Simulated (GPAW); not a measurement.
# Cost against accuracy in the optics of CuAgO2

How far do the settings move the optical read-outs of CuAgO2?

Main program and level: GPAW 26.7.0; DFT, PBE, plane-wave PAW (GPAW data sets), scalar-relativistic, RPA, optical limit.

### Step 1. The structure

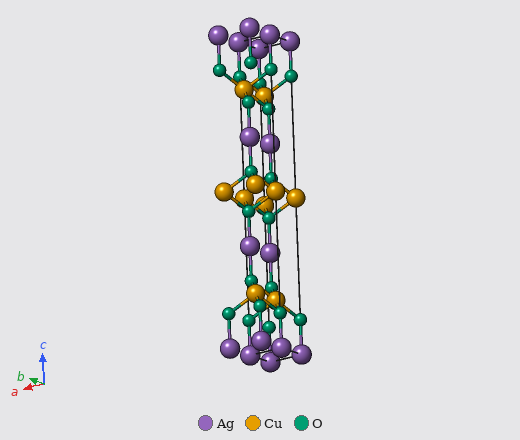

The cell as given, from a free direction (silver purple, copper orange, oxygen teal). 1×2×1 cells are drawn. This picture shows the conventional cell, with its axes. Some periodic images of atoms are drawn too.

Structure file:

```
Ag Cu O
1.0
     1.51955    0.87731    6.19667
    -1.51955    0.87731    6.19667
     0.00000   -1.75463    6.19667
Ag Cu O
1 1 2
Direct
  0.00000 0.00000 0.00000
  0.50000 0.50000 0.50000
  0.88880 0.88880 0.88880
  0.11120 0.11120 0.11120
```

### Step 2. Ground state

The self-consistent density comes first; it also tells whether there is a gap, which decides the occupations and the need for a Drude term.

This step: DFT, PBE, plane-wave PAW (GPAW data sets), scalar-relativistic, ground state (GPAW 26.7.0).

The input, gs.py:

```python
from ase import Atoms
from ase.dft.bandgap import bandgap
from gpaw import GPAW, PW, FermiDirac

atoms = Atoms(['Ag', 'Cu', 'O', 'O'],
              cell=[[1.51955050, 0.87731289, 6.19666667],
                    [-1.51955050, 0.87731289, 6.19666667],
                    [0.00000000, -1.75462578, 6.19666667]],
              scaled_positions=[[0.00000000, 0.00000000, 0.00000000],
                                [0.50000000, 0.50000000, 0.50000000],
                                [0.88880000, 0.88880000, 0.88880000],
                                [0.11120000, 0.11120000, 0.11120000]],
              pbc=[True, True, True])
atoms.calc = GPAW(mode=PW(400), xc='PBE', kpts={'size': (9, 9, 9), 'gamma': True},
                  occupations=FermiDirac(0.05), maxiter=150, txt='gs.txt')
print('energy (eV)', atoms.get_potential_energy())
print('Fermi level (eV)', atoms.calc.get_fermi_level())
print('valence electrons', atoms.calc.get_number_of_electrons())
print('gap (eV)', bandgap(atoms.calc, output=None)[0])
print('direct gap (eV)', bandgap(atoms.calc, direct=True, output=None)[0])
atoms.calc.write('gs.gpw')
```

Started as:

```bash
OMP_NUM_THREADS=1 python gs.py
```

Numbers of over 12 decimals in the logs are rounded to 6 here.

The program printed:

```text
__  _  _
 | _ |_)|_||  |
 |__||  | ||/\| - 26.7.0

Versions:
  Python: 3.12.14
  ASE:    3.29.0
  Numpy:  2.5.5
  Scipy:  1.18.1
  Libxc:  7.0.0

Input parameters:
  mode=PW(ecut=400.0),
  kpts=MonkhorstPack(size=(9, 9, 9), gamma=True),
  maxiter=150,
  occupations=Occupations(name='fermi-dirac', width=0.05, fixmagmom=False),
  xc=XC(name='PBE')

Diagonalizing LCAO Hamiltonian
Converting LCAO to pw mode

       O

[...]
| band index |      eig [eV] | occ [0-2] |
|          0 |       -49.713 |     2.000 |
|        ... |               |           |
|         11 |         2.199 |     2.000 |
|         12 |         2.199 |     2.000 |
[...]
|         26 |        20.986 |     0.000 |
|         27 |        22.420 |     0.000 |

No gap
No difference between direct/indirect transitions

--- standard output ---
energy (eV) -14.325182
Fermi level (eV) 5.344710
valence electrons 40.0
gap (eV) 0.0
direct gap (eV) 0.0
[key lines of the parts left out:]
Converged in 10 steps
Free energy:     -14.340307
dipole moment: (0.000000, -0.000000, -58.008524)  # |e|*Ang
```

Wall time 1.9 min (1 thread of Arm Neoverse V2, shared host); peak memory 0.24 GiB.

This run has no spin polarisation, although Cu can carry a moment.

Read-outs, printed or worked out from the files:

| Property | Result |
| --- | --- |
| energy | -14.33 eV |
| Fermi energy | 5.345 eV |
| electrons | 40 |

There are states at the Fermi level within the smearing, so the occupations stay smeared and the carriers get a Drude term.

### Step 3. Bands for the response

The response needs many more empty bands than the density does.

This step: DFT, PBE, plane-wave PAW (GPAW data sets), scalar-relativistic, bands at fixed density (GPAW 26.7.0).

The input, nscf.py:

```python
from ase.dft.bandgap import bandgap
from gpaw import GPAW, FermiDirac

calc = GPAW('gs.gpw').fixed_density(kpts={'size': (12, 12, 12), 'gamma': True}, nbands=52, convergence={'bands': 46},
                                    occupations=FermiDirac(0.05), txt='nscf.txt')
print('gap (eV)', bandgap(calc, output=None)[0])
print('direct gap (eV)', bandgap(calc, direct=True, output=None)[0])
print('top band over the Fermi level (eV)', min(calc.get_eigenvalues(kpt=k)[45] for k in range(len(calc.get_ibz_k_points()))) - calc.get_fermi_level())
calc.write('full.gpw', mode='all')
```

Started as:

```bash
OMP_NUM_THREADS=1 python nscf.py
```

The program printed:

```text
Diagonalizing LCAO Hamiltonian
Converting LCAO to pw mode
convergence criteria:
- Maximum integral of absolute [eigenst]ate change: 4e-08 eV^2 / valence electron
maximum number of iterations: 150

SCF iterations
|iter     |      energy | eigst |  dens |
|iter:   1||             | +3.01 |       |
|iter:   2||             | +1.74 |       |
|iter:   3||             | +0.59 |       |
[...]
|iter:   9||             | -5.90 |       |
|iter:  10||             | -6.96 |       |
|iter:  11||             | -7.60c|       |
SCF steps: 11
  __  _  _
 | _ |_)|_||  |
 |__||  | ||/\| - 26.7.0

Versions:
  Python: 3.12.14
  ASE:    3.29.0
  Numpy:  2.5.5
  Scipy:  1.18.1
  Libxc:  7.0.0

Input parameters:
  mode=PW(ecut=400.0),
  convergence={'bands': 46},
  gpts=array([30, 30, 30]),
  kpts=MonkhorstPack(size=(12, 12, 12), gamma=True),
  maxiter=150,
  nbands=52,
  occupations=Occupations(name='fermi-dirac', width=0.05, fixmagmom=False),
  parallel={},
  xc=XC(name='PBE')

--- standard output ---
gap (eV) 0.0
direct gap (eV) 0.0
top band over the Fermi level (eV) 29.985007
```

It took 7.1 min on 1 thread; peak memory 0.4 GiB.

### Step 4. Dielectric function, RPA

Transitions between filled and empty bands, summed over the zone, give the optical response, so mesh, band count and broadening shape it.

The induced potential is part of this response.

This step: DFT, PBE, plane-wave PAW (GPAW data sets), scalar-relativistic, RPA, optical limit (GPAW 26.7.0).

The input, df.py:

```python
from gpaw.response.df import DielectricFunction

df = DielectricFunction('full.gpw', frequencies={'type': 'nonlinear', 'domega0': 0.03, 'omega2': 8},
                        ecut=80,
                        eta=0.2,
                        nbands=46,
                        rate=0.1,
                        txt='df.txt')
for direction in ['x', 'z']:
    df.get_dielectric_function(xc='RPA', direction=direction, filename=f'df_{direction}.csv')
```

Started as:

```bash
OMP_NUM_THREADS=1 python df.py
```

The program printed:

```text
Using integrator: PointIntegrator
NonLinearFrequencyDescriptor(from 0.000 to 90.926 eV, 532 points)
Nonperiodic BCs:  [False False False]
Using integrator: PointIntegrator
NonLinearFrequencyDescriptor(from 0.000 to 90.926 eV, 532 points)
Nonperiodic BCs:  [False False False]
Using integrator: PointIntegrator

Calculating chi0 body with:
    Ground state adapter containing:
    Number of spins: 1
    Number of kpoints: 1728
    Number of irreducible kpoints: 189
    Number of completely occupied states: 19
    Number of partially occupied states: 21

[...]
Integral kind: spectral function wings

Calculating drude chi0 with:
    Number of frequency points:532
    Plasma frequency decay rate: 0.1 eV

    Ground state adapter containing:
    Number of spins: 1
    Number of kpoints: 1728
    Number of irreducible kpoints: 189
    Number of completely occupied states: 19
    Number of partially occupied states: 21

Symmetries of q_c:
    Direct symmetries (Uq -> q): 12
    Indirect symmetries (TUq -> q): 0
In total 12 allowed symmetries.

189 groups of equivalent kpoints. 89.0625% reduction.

Integral kind: intraband
Plasma frequency:
[[4.14+0.j 0.  -0.j 0.  -0.j]
 [0.  +0.j 4.14+0.j 0.  -0.j]
 [0.  +0.j 0.  -0.j 2.6 +0.j]]
```

Wall time 2.1 min (1 thread); peak memory 0.44 GiB.

The Im ε has structure finer than the step of the table below, so its rows give means over 1 eV, whole bins alone (the curve runs from 0.305 to 19.9 eV). Peaks (eV: height): E ∥ x 3.8: 6.84, 13.7: 1.86; E ∥ z 3.1: 13.0.

Sum at mesh points, not converged in k. The Im ε by photon energy; means over each step:

| photon energy (eV) | E ∥ x | E ∥ z |
| --- | --- | --- |
| 1 | 18.4 | 9.27 |
| 2 | 6.04 | 5.92 |
| 3 | 5.23 | 10.3 |
| 4 | 6.20 | 7.36 |
| 5 | 3.50 | 5.15 |
| 6 | 2.20 | 2.30 |
| 7 | 1.05 | 1.95 |
| 8 | 0.780 | 1.64 |
| 9 | 1.05 | 1.99 |
| 10 | 1.32 | 1.77 |
| 11 | 1.54 | 1.74 |
| 12 | 1.66 | 1.34 |
| 13 | 1.75 | 1.46 |
| 14 | 1.71 | 1.58 |
| 15 | 1.58 | 1.43 |
| 16 | 1.66 | 1.32 |
| 17 | 1.51 | 1.17 |
| 18 | 1.37 | 1.19 |
| 19 | 1.15 | 1.26 |

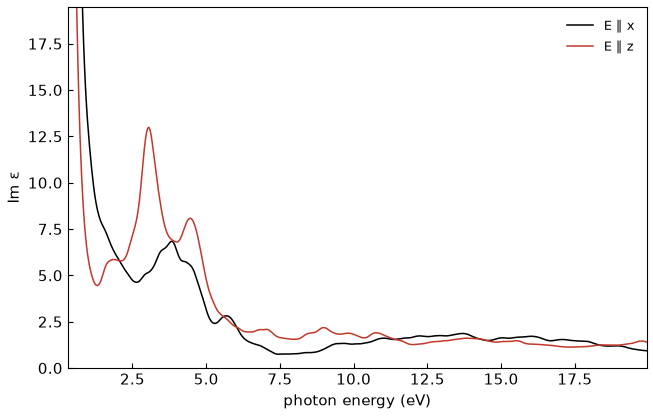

Im ε, plotted against photon energy.

### Step 5. Local-field cutoff, 15 eV

The size of the dielectric matrix is changed.

The input, df.py:

```python
from gpaw.response.df import DielectricFunction

df = DielectricFunction('full.gpw', frequencies={'type': 'nonlinear', 'domega0': 0.03, 'omega2': 8},
                        ecut=15,
                        eta=0.2,
                        nbands=46,
                        rate=0.1,
                        txt='df.txt')
for direction in ['z']:
    df.get_dielectric_function(xc='RPA', direction=direction, filename=f'df_{direction}.csv')
```

Started as:

```bash
OMP_NUM_THREADS=1 python df.py
```

The program printed:

```text
Using integrator: PointIntegrator
NonLinearFrequencyDescriptor(from 0.000 to 90.926 eV, 532 points)
Nonperiodic BCs:  [False False False]
Using integrator: PointIntegrator
NonLinearFrequencyDescriptor(from 0.000 to 90.926 eV, 532 points)
Nonperiodic BCs:  [False False False]
Using integrator: PointIntegrator

Calculating chi0 body with:
    Ground state adapter containing:
    Number of spins: 1
    Number of kpoints: 1728
    Number of irreducible kpoints: 189
    Number of completely occupied states: 19
    Number of partially occupied states: 21

[...]
Integral kind: spectral function wings

Calculating drude chi0 with:
    Number of frequency points:532
    Plasma frequency decay rate: 0.1 eV

    Ground state adapter containing:
    Number of spins: 1
    Number of kpoints: 1728
    Number of irreducible kpoints: 189
    Number of completely occupied states: 19
    Number of partially occupied states: 21

Symmetries of q_c:
    Direct symmetries (Uq -> q): 12
    Indirect symmetries (TUq -> q): 0
In total 12 allowed symmetries.

189 groups of equivalent kpoints. 89.0625% reduction.

Integral kind: intraband
Plasma frequency:
[[4.14+0.j 0.  -0.j 0.  -0.j]
 [0.  +0.j 4.14+0.j 0.  -0.j]
 [0.  +0.j 0.  -0.j 2.6 +0.j]]
```

The job ended after 2 min (1 thread; peak memory 0.34 GiB).

The local-field cutoff is low, so local fields may not be converged.

The Im ε has structure finer than the step of the table below, so its rows give means over 1 eV, whole bins alone (the curve runs from 0.305 to 19.9 eV). Peaks (eV: height): base run 3.1: 13.0; local-field cutoff, 15 eV 3.1: 13.2.

The runs together. The Im ε by photon energy; means over each step:

| photon energy (eV) | base run | local-field cutoff, 15 eV |
| --- | --- | --- |
| 1 | 9.27 | 9.44 |
| 2 | 5.92 | 6.19 |
| 3 | 10.3 | 10.5 |
| 4 | 7.36 | 7.51 |
| 5 | 5.15 | 5.07 |
| 6 | 2.30 | 2.33 |
| 7 | 1.95 | 2.19 |
| 8 | 1.64 | 1.78 |
| 9 | 1.99 | 1.62 |
| 10 | 1.77 | 1.70 |
| 11 | 1.74 | 1.85 |
| 12 | 1.34 | 1.50 |
| 13 | 1.46 | 1.61 |
| 14 | 1.58 | 1.77 |
| 15 | 1.43 | 1.53 |
| 16 | 1.32 | 1.38 |
| 17 | 1.17 | 1.22 |
| 18 | 1.19 | 1.23 |
| 19 | 1.26 | 1.26 |

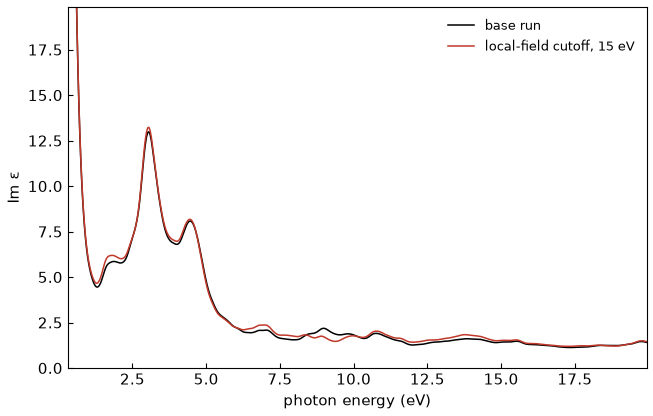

Im ε against photon energy.

### Step 6. Carrier damping, 0.01 eV

The carriers' scattering rate is a typed number in the Drude term.

The input, df.py:

```python
from gpaw.response.df import DielectricFunction

df = DielectricFunction('full.gpw', frequencies={'type': 'nonlinear', 'domega0': 0.03, 'omega2': 8},
                        ecut=80,
                        eta=0.2,
                        nbands=46,
                        rate=0.01,
                        txt='df.txt')
for direction in ['x']:
    df.get_dielectric_function(xc='RPA', direction=direction, filename=f'df_{direction}.csv')
```

Started as:

```bash
OMP_NUM_THREADS=1 python df.py
```

The program printed:

```text
Using integrator: PointIntegrator
NonLinearFrequencyDescriptor(from 0.000 to 90.926 eV, 532 points)
Nonperiodic BCs:  [False False False]
Using integrator: PointIntegrator
NonLinearFrequencyDescriptor(from 0.000 to 90.926 eV, 532 points)
Nonperiodic BCs:  [False False False]
Using integrator: PointIntegrator

Calculating chi0 body with:
    Ground state adapter containing:
    Number of spins: 1
    Number of kpoints: 1728
    Number of irreducible kpoints: 189
    Number of completely occupied states: 19
    Number of partially occupied states: 21

[...]
Integral kind: spectral function wings

Calculating drude chi0 with:
    Number of frequency points:532
    Plasma frequency decay rate: 0.01 eV

    Ground state adapter containing:
    Number of spins: 1
    Number of kpoints: 1728
    Number of irreducible kpoints: 189
    Number of completely occupied states: 19
    Number of partially occupied states: 21

Symmetries of q_c:
    Direct symmetries (Uq -> q): 12
    Indirect symmetries (TUq -> q): 0
In total 12 allowed symmetries.

189 groups of equivalent kpoints. 89.0625% reduction.

Integral kind: intraband
Plasma frequency:
[[4.14+0.j 0.  -0.j 0.  -0.j]
 [0.  +0.j 4.14+0.j 0.  -0.j]
 [0.  +0.j 0.  -0.j 2.6 +0.j]]
```

Run time: 2.1 min. Hardware: 1 thread; peak memory 0.44 GiB.

The runs together. The Im ε by photon energy; read off at these points:

| photon energy (eV) | base run | carrier damping, 0.01 eV |
| --- | --- | --- |
| 1.0 | 12.8 | 9.83 |
| 2.0 | 5.94 | 5.56 |
| 3.0 | 5.12 | 5.01 |
| 3.8 | 6.82 | 6.77 |
| 4.0 | 6.35 | 6.30 |
| 5.0 | 3.16 | 3.14 |
| 6.0 | 2.30 | 2.29 |
| 7.0 | 1.06 | 1.05 |
| 8.0 | 0.767 | 0.761 |
| 9.0 | 1.03 | 1.02 |
| 10.0 | 1.29 | 1.29 |
| 11.0 | 1.61 | 1.61 |
| 12.0 | 1.66 | 1.66 |
| 13.0 | 1.75 | 1.75 |
| 13.7 | 1.86 | 1.86 |
| 14.0 | 1.73 | 1.72 |
| 15.0 | 1.63 | 1.62 |
| 16.0 | 1.71 | 1.71 |
| 17.0 | 1.53 | 1.53 |
| 18.0 | 1.41 | 1.41 |
| 19.0 | 1.19 | 1.19 |

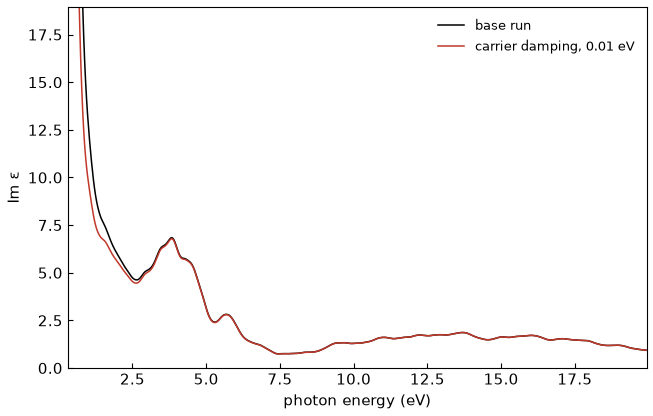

Im ε against photon energy.

### Step 7. What came out

In words: The carriers' damping of 0.1 eV is typed, not computed; it shapes the response at the lowest energies. The run has no spin polarisation; magnetic order or correlation, untested here, could change the spectrum. In this version of GPAW the matrix elements of the optical limit are incomplete, which can lower ε − 1 by up to a tenth where first-row anions or d states rule, and shift it by more in d metals. GPAW's carrier term has the form −ωp²/(ω + i·rate)², which damps like twice the rate and fails at low energy, so the curves leave the lowest energies out. In the base run the sum runs over mesh points 0.20 Å⁻¹ apart with no interpolation, so peaks are partly noise of the mesh, and the Drude plasma energy, a sum over the Fermi surface, isn't converged.

[Machine, clock and banner lines and Python warnings are left out of the logs.]

[Logs are printed without paths, hosts, clocks, repeated set-up lines and the standing remarks that a program may print on its own settings, such as how far it seeks lower states.]

[Hosts, paths, dates, database ids (printed as entryN), source tags and the programs' standing remarks are cut or masked in the printed files.]
